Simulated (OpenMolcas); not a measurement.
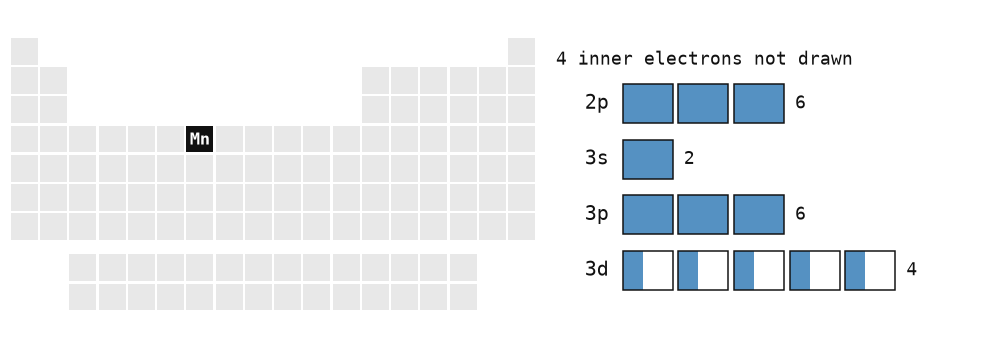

Fig. 1: Left, the place of manganese in the periodic table; right, the outer shells of the leading configuration of the lowest level: a box for each of the 2l + 1 orbitals, shaded by the share of the shell that is filled, with the electron count at the right.

**Multiconfigurational calculation: Mn³⁺ (part 1 of 2)**

Mn³⁺, among 6 point charges of −0.5 e at 1.97 Å, octahedron (Oh), whose field is part of the energies. Computed at this level: state-averaged CASSCF, active space 4 electrons in the shell 3d, basis ANO-RCC-VTZP, DKH2 scalar Hamiltonian, spin-orbit coupling by RASSI with atomic mean-field integrals (OpenMolcas).

### Input
```
&GATEWAY
Coord
1

Mn 0.0 0.0 0.0
Basis=ANO-RCC-VTZP
Group=XYZ
NoMove
AngMom=0.0 0.0 0.0
AMFI
XField
3 Angstrom 0
1.970000 0.000000 0.000000 -0.500000
0.000000 1.970000 0.000000 -0.500000
0.000000 0.000000 1.970000 -0.500000
&SEWARD
&RASSCF
FileOrb=start.orb
Symmetry=1
Spin=5
nActEl=4 0 0
Inactive=3 6
Ras2=5 0
CIRoot=5 5 1
SDav=5
CIMx=300
Iter=120 100
PrWF=0.3
OrbListing=Nothing
MaxOrb=0
>>> COPY $Project.JobIph JOB001
&RASSCF
FileOrb=start.orb
Symmetry=1
Spin=3
nActEl=4 0 0
Inactive=3 6
Ras2=5 0
CIRoot=45 45 1
SDav=45
CIMx=300
Iter=120 100
PrWF=0.3
OrbListing=Nothing
MaxOrb=0
>>> COPY $Project.JobIph JOB002
&RASSCF
FileOrb=start.orb
Symmetry=1
Spin=1
nActEl=4 0 0
Inactive=3 6
Ras2=5 0
CIRoot=50 50 1
SDav=50
CIMx=300
Iter=120 100
PrWF=0.3
OrbListing=Nothing
MaxOrb=0
>>> COPY $Project.JobIph JOB003
&RASSI
NrOfJobIphs=3 5 45 50
1 2 3 4 5
1 2 3 4 5 6 7 8 9 10 11 12 13 14 15 16 17 18 19 20 21 22 23 24 25 26 27
28 29 30 31 32 33 34 35 36 37 38 39 40 41 42 43 44 45
1 2 3 4 5 6 7 8 9 10 11 12 13 14 15 16 17 18 19 20 21 22 23 24 25 26 27
28 29 30 31 32 33 34 35 36 37 38 39 40 41 42 43 44 45 46 47 48 49 50
IphNames
JOB001
JOB002
JOB003
EJob
SpinOrbit
DIPRint=1.0
SOCoupling=1000.0
Subsets=2
Property=9
'ANGMOM' 1 'ANGMOM' 2 'ANGMOM' 3 'MLTPL  1' 1 'MLTPL  1' 2 'MLTPL  1' 3
'AMFI' 1 'AMFI' 2 'AMFI' 3
SOProperty=3
'ANGMOM' 1 'ANGMOM' 2 'ANGMOM' 3
```

The file start.orb holds starting orbitals from an earlier step. A driver script formed the levels outside the program, from RASSI's spin-orbit matrix and the active-space energies, averaged over the components of each term or state.

Hardware: 1 thread of Arm Neoverse V1, 24 GiB of memory available, shared host.

Launched with:
```bash
OMP_NUM_THREADS=1 MOLCAS_MEM=1689 MOLCAS_PROJECT=a pymolcas a.inp > a.log  # once for each step of the input, in one work folder
```

### The program's output (extracts)
```
--- SEWARD ---
Basis set label: MN.ANO-RCC...6S5P3D2F1G.

      Electronic valence basis set:
      ------------------
      Associated Effective Charge  25.000000 au
      Associated Actual Charge     25.000000 au
      Nuclear Model: Point charge

      Shell  nPrim  nBasis  Cartesian Spherical Contaminant
         s      21       6        X
         p      15       5        X
         d      10       3                 X
         f       6       2                 X
         g       4       1                 X
                  Relativistic Douglas-Kroll-Hess integrals:
                    - DKH order of Hamiltonian: 2
                    - DKH order of Properties : 0
                  Atomic mean-field integrals
--- RASSCF ---
Wave function specifications:
      -----------------------------

      Number of closed shell electrons          18
      Number of electrons in active shells       4
      Max number of holes in RAS1 space          0
      Max nr of electrons in RAS3 space          0
      Number of inactive orbitals                9
      Number of active orbitals                  5
      Number of secondary orbitals              45
      Spin quantum number                      2.0
      State symmetry                             1
Orbital specifications:
      -----------------------

      Symmetry species                           1   2
                                                ag  au
      Frozen orbitals                            0   0
      Inactive orbitals                          3   6
      Active orbitals                            5   0
      RAS1 orbitals                              0   0
      RAS2 orbitals                              5   0
      RAS3 orbitals                              0   0
      Secondary orbitals                        22  23
      Deleted orbitals                           0   0
      Number of basis functions                 30  29
      Number of CSFs                             5
      Number of root(s) required                 5
      Iter CI   SX   CI       RASSCF       Energy    max ROT     max BLB   max BLB  Level Ln srch  Step   QN
          iter iter root      energy       change     param      element    value   shift minimum  type update
 Nr of preliminary CI iterations:   1
      Total energies have been shifted. Add                -1000.00 au
        1   1    9    0  -157.63886575    0.00E+00  -1.80E-01*   5  11 2 -3.32E-01*  0.00   0.00    SX    NO
        2   1   10    0  -157.79761510   -1.59E-01* -5.29E-02    4  10 2  2.26E-01*  0.16   0.00    SX    NO
        3   1   10    0  -157.82004895   -2.24E-02* -3.31E-02    5  11 2 -9.12E-02*  0.02   0.00    SX    NO
        4   1   10    0  -157.82464836   -4.60E-03*  1.97E-02    5  11 2  5.37E-02*  0.09   0.00    SX    NO
        5   1   10    0  -157.82623071   -1.58E-03*  7.04E-03    5  11 2 -2.91E-02*  0.05   0.65    QN   YES
        6   1    6    0  -157.82690976   -6.79E-04* -9.05E-05    6  12 2 -6.41E-04*  0.06   1.02    QN   YES
        7   1    5    0  -157.82691004   -2.81E-07* -2.10E-05    7  20 1  2.65E-05   0.06   0.96    QN   YES
        8   1    4    0  -157.82691004   -2.54E-09  -3.84E-06    5  13 1 -3.39E-06   0.06   0.86    QN   YES
      Convergence after  8 iterations
        9   1    4    0  -157.82691004   -9.05E-11  -3.84E-06    3  11 1  1.67E-07   0.06   0.86    QN   YES
      Natural orbitals and occupation numbers for root  1
      sym 1:   1.000000   1.000000   1.000000   1.000000   0.000000
      Natural orbitals and occupation numbers for root  2
      sym 1:   1.000000   1.000000   0.000000   1.000000   1.000000
      Natural orbitals and occupation numbers for root  3
      sym 1:   1.000000   0.000000   1.000000   1.000000   1.000000
::    RASSCF root number  1 Total energy:  -1157.82947332
::    RASSCF root number  2 Total energy:  -1157.82947332
::    RASSCF root number  3 Total energy:  -1157.82520119
::    RASSCF root number  4 Total energy:  -1157.82520119
::    RASSCF root number  5 Total energy:  -1157.82520119
--- RASSCF ---
Wave function specifications:
      -----------------------------

      Number of closed shell electrons          18
      Number of electrons in active shells       4
      Max number of holes in RAS1 space          0
      Max nr of electrons in RAS3 space          0
      Number of inactive orbitals                9
      Number of active orbitals                  5
      Number of secondary orbitals              45
      Spin quantum number                      1.0
      State symmetry                             1
Orbital specifications:
      -----------------------

      Symmetry species                           1   2
                                                ag  au
      Frozen orbitals                            0   0
      Inactive orbitals                          3   6
      Active orbitals                            5   0
      RAS1 orbitals                              0   0
      RAS2 orbitals                              5   0
      RAS3 orbitals                              0   0
      Secondary orbitals                        22  23
      Deleted orbitals                           0   0
      Number of basis functions                 30  29
      Number of CSFs                            45
      Number of root(s) required                45
      Iter CI   SX   CI       RASSCF       Energy    max ROT     max BLB   max BLB  Level Ln srch  Step   QN
          iter iter root      energy       change     param      element    value   shift minimum  type update
 Nr of preliminary CI iterations:   1
      Total energies have been shifted. Add                -1000.00 au
        1   1    7    0  -157.66302375    0.00E+00  -1.64E-02    4  12 1 -1.70E-02*  0.06   0.00    SX    NO
        2   1    9    0  -157.66393332   -9.10E-04* -5.72E-03    6  10 2 -1.81E-02*  0.04   0.00    SX    NO
        3   1    9    0  -157.66406766   -1.34E-04*  3.55E-03    6  10 2  7.85E-03*  0.05   0.00    SX    NO
        4   1    8    0  -157.66410852   -4.09E-05*  1.92E-03    6  10 2 -5.07E-03*  0.05   0.00    SX    NO
        5   1    8    0  -157.66412186   -1.33E-05*  7.06E-04    6  10 2  2.86E-03*  0.05   0.63    QN   YES
        6   1    5    0  -157.66412863   -6.77E-06*  6.45E-06    4  12 1 -8.58E-06   0.05   1.00    QN   YES
        7   1    4    0  -157.66412863   -2.96E-10  -5.89E-07    3  11 1  2.18E-06   0.05   1.07    QN   YES
      Convergence after  7 iterations
        8   1    4    0  -157.66412863   -6.59E-12  -5.89E-07    6  10 2 -3.45E-07   0.05   1.07    QN   YES
      Natural orbitals and occupation numbers for root  1
      sym 1:   1.272622   0.983253   0.348239   0.984083   0.411802
      Natural orbitals and occupation numbers for root  2
      sym 1:   0.983065   1.272649   0.412485   0.984236   0.347565
      Natural orbitals and occupation numbers for root  3
      sym 1:   0.983944   1.271986   0.386881   0.984145   0.373044
::    RASSCF root number  1 Total energy:  -1157.72371970
::    RASSCF root number  2 Total energy:  -1157.72371970
::    RASSCF root number  3 Total energy:  -1157.72371970
::    RASSCF root number  4 Total energy:  -1157.72245152
::    RASSCF root number  5 Total energy:  -1157.72245152
::    RASSCF root number  6 Total energy:  -1157.71976239
::    RASSCF root number  7 Total energy:  -1157.71976239
::    RASSCF root number  8 Total energy:  -1157.71976239
::    RASSCF root number  9 Total energy:  -1157.71894982
::    RASSCF root number 10 Total energy:  -1157.71894982
::    RASSCF root number 11 Total energy:  -1157.71894982
::    RASSCF root number 12 Total energy:  -1157.70929986
::    RASSCF root number 13 Total energy:  -1157.70929986
::    RASSCF root number 14 Total energy:  -1157.70929986
::    RASSCF root number 15 Total energy:  -1157.70674805
::    RASSCF root number 16 Total energy:  -1157.70504169
::    RASSCF root number 17 Total energy:  -1157.70504169
::    RASSCF root number 18 Total energy:  -1157.70504169
::    RASSCF root number 19 Total energy:  -1157.70200158
::    RASSCF root number 20 Total energy:  -1157.70200158
::    RASSCF root number 21 Total energy:  -1157.70200158
::    RASSCF root number 22 Total energy:  -1157.69559766
::    RASSCF root number 23 Total energy:  -1157.69365383
::    RASSCF root number 24 Total energy:  -1157.69365383
::    RASSCF root number 25 Total energy:  -1157.69365383
::    RASSCF root number 26 Total energy:  -1157.69318373
::    RASSCF root number 27 Total energy:  -1157.69318373
::    RASSCF root number 28 Total energy:  -1157.69000629
::    RASSCF root number 29 Total energy:  -1157.69000629
::    RASSCF root number 30 Total energy:  -1157.69000629
--- RASSCF ---
Wave function specifications:
      -----------------------------

      Number of closed shell electrons          18
      Number of electrons in active shells       4
      Max number of holes in RAS1 space          0
      Max nr of electrons in RAS3 space          0
      Number of inactive orbitals                9
      Number of active orbitals                  5
      Number of secondary orbitals              45
      Spin quantum number                      0.0
      State symmetry                             1
Orbital specifications:
      -----------------------

      Symmetry species                           1   2
                                                ag  au
      Frozen orbitals                            0   0
      Inactive orbitals                          3   6
      Active orbitals                            5   0
      RAS1 orbitals                              0   0
      RAS2 orbitals                              5   0
      RAS3 orbitals                              0   0
      Secondary orbitals                        22  23
      Deleted orbitals                           0   0
      Number of basis functions                 30  29
      Number of CSFs                            50
      Number of root(s) required                50
      Iter CI   SX   CI       RASSCF       Energy    max ROT     max BLB   max BLB  Level Ln srch  Step   QN
          iter iter root      energy       change     param      element    value   shift minimum  type update
 Nr of preliminary CI iterations:   1
      Total energies have been shifted. Add                -1000.00 au
        1   1    6    0  -157.58329142    0.00E+00  -8.11E-03    4  12 1 -8.28E-03*  0.05   0.00    SX    NO
        2   1    9    0  -157.58351875   -2.27E-04*  2.82E-03    6  10 2 -9.09E-03*  0.04   0.00    SX    NO
        3   1    8    0  -157.58355294   -3.42E-05*  1.75E-03    6  10 2  4.09E-03*  0.04   0.00    SX    NO
        4   1    8    0  -157.58356365   -1.07E-05* -9.65E-04    6  10 2 -2.65E-03*  0.04   0.00    SX    NO
        5   1    7    0  -157.58356728   -3.64E-06*  3.59E-04    6  10 2  1.53E-03*  0.04   0.63    QN   YES
        6   1    4    0  -157.58356922   -1.93E-06* -2.18E-06    3  11 1  3.00E-06   0.04   1.00    QN   YES
        7   1    3    0  -157.58356922   -3.93E-11   1.85E-07    3  11 1  9.64E-07   0.04   1.14    QN   YES
      Convergence after  7 iterations
        8   1    3    0  -157.58356922    1.36E-12   1.85E-07    6  10 2 -9.57E-08   0.04   1.14    QN   YES
      Natural orbitals and occupation numbers for root  1
      sym 1:   1.021489   1.305007   0.277702   0.949715   0.446087
      Natural orbitals and occupation numbers for root  2
      sym 1:   1.162652   0.879134   0.277702   1.234426   0.446087
      Natural orbitals and occupation numbers for root  3
      sym 1:   0.777741   1.293559   0.296795   1.240226   0.391679
::    RASSCF root number  1 Total energy:  -1157.67134658
::    RASSCF root number  2 Total energy:  -1157.67134658
::    RASSCF root number  3 Total energy:  -1157.67098248
::    RASSCF root number  4 Total energy:  -1157.67098248
::    RASSCF root number  5 Total energy:  -1157.67098248
::    RASSCF root number  6 Total energy:  -1157.66957332
::    RASSCF root number  7 Total energy:  -1157.66653985
::    RASSCF root number  8 Total energy:  -1157.66653985
::    RASSCF root number  9 Total energy:  -1157.66653985
::    RASSCF root number 10 Total energy:  -1157.66642761
::    RASSCF root number 11 Total energy:  -1157.66641790
::    RASSCF root number 12 Total energy:  -1157.66641790
::    RASSCF root number 13 Total energy:  -1157.66641790
::    RASSCF root number 14 Total energy:  -1157.66210756
::    RASSCF root number 15 Total energy:  -1157.66210756
::    RASSCF root number 16 Total energy:  -1157.66210756
::    RASSCF root number 17 Total energy:  -1157.65815552
::    RASSCF root number 18 Total energy:  -1157.65815552
::    RASSCF root number 19 Total energy:  -1157.65574609
::    RASSCF root number 20 Total energy:  -1157.65574609
::    RASSCF root number 21 Total energy:  -1157.65574609
::    RASSCF root number 22 Total energy:  -1157.65364077
::    RASSCF root number 23 Total energy:  -1157.63078241
::    RASSCF root number 24 Total energy:  -1157.62096063
::    RASSCF root number 25 Total energy:  -1157.62096063
::    RASSCF root number 26 Total energy:  -1157.61558661
::    RASSCF root number 27 Total energy:  -1157.61558661
::    RASSCF root number 28 Total energy:  -1157.61558661
::    RASSCF root number 29 Total energy:  -1157.58523416
::    RASSCF root number 30 Total energy:  -1157.58523416
```

(Continued in part 2.) Outcome of the run: converged.

Time and hardware: the OpenMolcas run behind this took 25 s on one thread of Arm Neoverse V1. The machine was shared, so the time is rough.
